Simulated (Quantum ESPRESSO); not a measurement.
# Energy along a hop: V_O in HfO₂

An O vacancy in HfO₂ (P2₁/c), in a supercell of 48 atoms. A path for an O atom between two relaxed sites was found by the nudged elastic band method with three images, the highest of which climbs to the saddle (PBEsol, Quantum ESPRESSO). Points are images; the line only guides the eye.

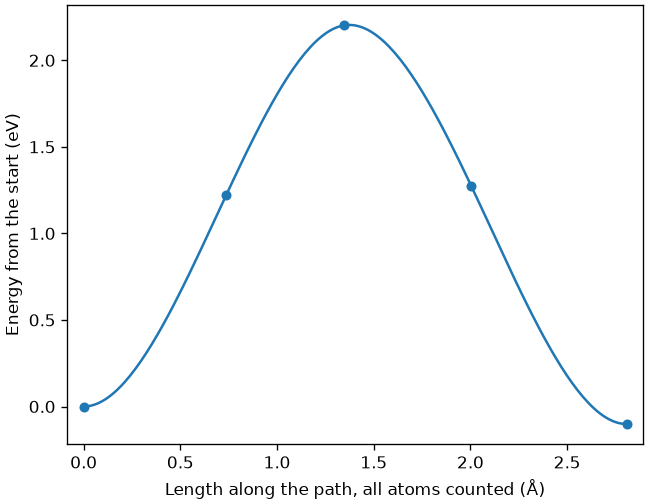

The barrier is 2.20 eV forwards and 2.30 eV back; the end lies 0.10 eV below the start. With an assumed attempt frequency of 10¹³ per second, that means practically no hops at 300 K.

Values given without a source come from calculations.

The run (Quantum ESPRESSO's neb.x, nudged elastic band, PBEsol, Hf16O31, 47 atoms, cutoff 489.8 eV) took 22 min on 4 MPI ranks of Arm Neoverse V1, shared host.

[This study's Quantum ESPRESSO runs used version 7.5.]
